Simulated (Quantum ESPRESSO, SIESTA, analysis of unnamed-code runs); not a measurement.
# Levels of V_S in K2S (Fm-3m), rung by rung (SIESTA)

Question: at which Fermi levels does V_S in K2S (Fm-3m) change its charge, and how much of the answer depends on the basis and the mesh? The model is a cell of 54 host atoms with 1 S taken out.

Main program and level: SIESTA 5.4.2; SIESTA numerical-orbital DFT, PBEsol, DZP basis, PseudoDojo 0.4.1 potentials converted to PSML; charged supercells in a uniform background, point-charge correction with alignment at far sites.

## (1) Set-up

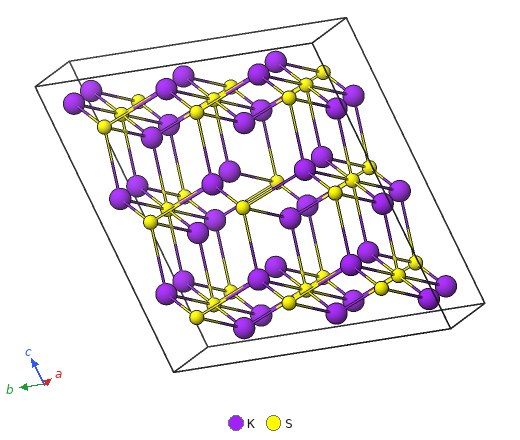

The starting structure, seen from a free direction (potassium purple, sulfur yellow). Some periodic images of atoms are drawn too.

The cell holds 53 atoms: 36 K and 17 S. Its edges and angles: a = 10.485 Å, b = 15.727 Å, c = 15.727 Å, α = 60.0°, β = 60.0°, γ = 60.0°. It derives from K2S (space group Fm-3m). Nearest the centre at fractional (0.500, 0.333, 0.667): K7 at 3.21 Å, K13 at 3.21 Å, K31 at 3.21 Å, K17 at 3.21 Å, K41 at 3.21 Å, K35 at 3.21 Å, K4 at 3.21 Å, K44 at 3.21 Å.

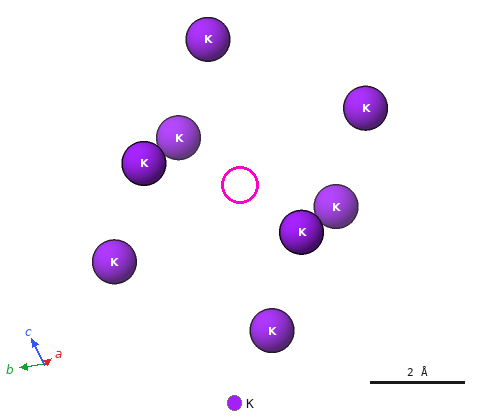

The atoms within 5 Å of the centre. A ring marks the centre wherever it is empty. Bonds to atoms that aren't drawn are left out.

Coordinates:

```xyz
53
Lattice="0.0000 7.4139 7.4139 11.1208 0.0000 11.1208 11.1208 11.1208 0.0000" Properties=species:S:1:pos:R:3 pbc="T T T"
K     5.5604    5.5604    5.5604
K     1.8535    1.8535    1.8535
S     0.0000    0.0000    0.0000
K     9.2673    9.2673    5.5604
K     5.5604    5.5604    1.8535
S     3.7069    3.7069    0.0000
K    12.9743   12.9743    5.5604
K     9.2673    9.2673    1.8535
S     7.4139    7.4139    0.0000
K     9.2673    5.5604    9.2673
K     5.5604    1.8535    5.5604
S     3.7069    0.0000    3.7069
K    12.9743    9.2673    9.2673
K     9.2673    5.5604    5.5604
S     7.4139    3.7069    3.7069
K    16.6812   12.9743    9.2673
K    12.9743    9.2673    5.5604
S    11.1208    7.4139    3.7069
K    12.9743    5.5604   12.9743
K     9.2673    1.8535    9.2673
S     7.4139    0.0000    7.4139
K    16.6812    9.2673   12.9743
K    12.9743    5.5604    9.2673
S    11.1208    3.7069    7.4139
K    20.3882   12.9743   12.9743
K    16.6812    9.2673    9.2673
S    14.8278    7.4139    7.4139
K     5.5604    9.2673    9.2673
K     1.8535    5.5604    5.5604
S     0.0000    3.7069    3.7069
K     9.2673   12.9743    9.2673
K     5.5604    9.2673    5.5604
S     3.7069    7.4139    3.7069
K    12.9743   16.6812    9.2673
K     9.2673   12.9743    5.5604
S     7.4139   11.1208    3.7069
K     9.2673    9.2673   12.9743
K     5.5604    5.5604    9.2673
S     3.7069    3.7069    7.4139
K    12.9743   12.9743   12.9743
K     9.2673    9.2673    9.2673
S     7.4139    7.4139    7.4139
K    16.6812   16.6812   12.9743
K    12.9743   12.9743    9.2673
K    12.9743    9.2673   16.6812
K     9.2673    5.5604   12.9743
S     7.4139    3.7069   11.1208
K    16.6812   12.9743   16.6812
K    12.9743    9.2673   12.9743
S    11.1208    7.4139   11.1208
K    20.3882   16.6812   16.6812
K    16.6812   12.9743   12.9743
S    14.8278   11.1208   11.1208
```

The host's dielectric constants go in as inputs: 3.17 for the electrons alone, 6.18 with the ions, from a response run on this crystal (DFPT, PBEsol, Quantum ESPRESSO) at that run's own cell.

The cell's shortest repeat is 10.5 Å.

The primitive cell was relaxed at this level beforehand, to 101.88 Å³.

The defect-free supercell was relaxed beforehand, from displaced atoms: they ended at most 0.02 Å from the sites they started about, so the symmetric structure holds.

## (2) Band edges

Levels are counted from the valence top, which comes from the unit cell, dense mesh; the energy of the host comes from the defect-free supercell at the defects' own k-points, so that the host's part of the sampling error cancels.

Input file host.fdf:

```
SystemName                      K2S
SystemLabel                     host
NumberOfSpecies                 2
NumberOfAtoms                   3
%block ChemicalSpeciesLabel
  1   19 K
  2   16 S
%endblock ChemicalSpeciesLabel
LatticeConstant                 1.0 Ang
%block LatticeVectors
     0.000000000     3.706939000     3.706939000
     3.706939000     0.000000000     3.706939000
     3.706939000     3.706939000     0.000000000
%endblock LatticeVectors
AtomicCoordinatesFormat         Fractional
%block AtomicCoordinatesAndAtomicSpecies
     0.749999933     0.749999933     0.749999933  1
     0.250000067     0.250000067     0.250000067  1
     0.000000000     0.000000000     0.000000000  2
%endblock AtomicCoordinatesAndAtomicSpecies
%block kgrid.MonkhorstPack
    8   0   0  0.00
    0   8   0  0.00
    0   0   8  0.00
%endblock kgrid.MonkhorstPack
XC.Functional                   GGA
XC.Authors                      PBEsol
PAO.BasisSize                   DZP
PAO.EnergyShift                 0.005 Ry
Mesh.Cutoff                     300 Ry
OccupationFunction              FD
ElectronicTemperature           0.01 eV
MaxSCFIterations                150
SCF.MustConverge                true
SCF.Mixer.Method                Pulay
SCF.Mixer.Weight                0.2
SCF.Mixer.History               10
SCF.DM.Tolerance                1.0e-4
SCF.H.Tolerance                 1.0e-3 eV
WriteForces                     true
Charge.Mulliken                 end
```

Run with:

```sh
> OMP_NUM_THREADS=1 siesta host.fdf > host.out
```

Output:

```text
Version         : 5.4.2

                           ***********************
                           *  WELCOME TO SIESTA  *
                           ***********************

[...]
reinit: Reading from file host.fdf

reinit: -----------------------------------------------------------------------
reinit: System Name: K2S
reinit: -----------------------------------------------------------------------
reinit: System Label: host
reinit: -----------------------------------------------------------------------

initatom: Reading input for the pseudopotentials and atomic orbitals ----------
Species number:   1 Atomic number:   19 Label: K
Species number:   2 Atomic number:   16 Label: S

[... pseudopotential checks and orbital generation ...]

prinput: Basis input

PAO.BasisType split

%block ChemicalSpeciesLabel
    1   19 K                       # Species index, atomic number, species label
    2   16 S                       # Species index, atomic number, species label
%endblock ChemicalSpeciesLabel

%block PAO.Basis                 # Define Basis set
# WARNING: This information might be incomplete!
[...]
(Free)E + p*V (eV/cell)    -1934.2102
Target enthalpy (eV/cell)    -1934.2239
[...]
siesta: Final energy (eV):
siesta:  Band Struct. =    -446.611419
siesta:       Kinetic =     662.476285
siesta:       Hartree =     457.548717
siesta:         Exch. =    -396.090113
siesta:         Corr. =     -34.897556
siesta:   Exch.-corr. =    -430.987669
siesta:  Ion-electron =   -1620.774697
siesta:       Ion-ion =   -1002.486574
siesta:         Total =   -1934.223940
siesta:         Fermi =      -5.505054
[...]
siesta: Stress tensor (static) (eV/Ang**3):
siesta:    -0.000135   -0.000005   -0.000005
siesta:    -0.000005   -0.000135   -0.000005
siesta:    -0.000005   -0.000005   -0.000135
[...]
siesta: Cell volume =        101.877039 Ang**3
[...]
siesta: Pressure (static):
siesta:                Solid            Molecule  Units
siesta:           0.00000147          0.00000147  Ry/Bohr**3
siesta:           0.00013512          0.00013512  eV/Ang**3
siesta:           0.21649242          0.21648000  kBar
[...]
mulliken: Qtot =       24.000

Mulliken Atomic Populations:
Atom #   charge [q] valence [e]  Species
     1     0.439944    8.560056  K
     2     0.439944    8.560056  K
     3    -0.879889    6.879889  S
 Total     0.000000

Job completed
```

It took 12 s on 1 MPI rank of Intel Xeon 6975P-C (Granite Rapids), shared host; peak memory 0.24 GiB.

The gap at this level is 2.10 eV.

Test of the sampling: at one point at (¼, ¼, ¼) the host's energy lies under 1 meV an atom above its value on the primitive cell's dense mesh, close enough for the relaxations.

(Continued in part 2 of 5.)

[Logs are printed without paths, hosts, clocks, repeated set-up lines and the standing remarks that a program may print on its own settings, such as how far it seeks lower states.]

[Hosts, paths, dates, database ids (printed as entryN), source tags and the programs' standing remarks are cut or masked in the printed files.]

[For some hosts the program warned that the k-mesh of the response run may be too coarse for force constants and the static dielectric constant; such warnings are not shown here.]

[Charge tables in the logs are Mulliken or Hirshfeld populations, whose sizes and signs can differ; where basis functions stand at a vacancy, SIESTA counts their charge against the missing atom's valence.]

[In relaxation paths of CP2K, step 0 can be the structure after the first move, since the trajectory file begins there, and the last row can be the final structure solved once more.]

[This study's Quantum ESPRESSO runs used version 7.5.]
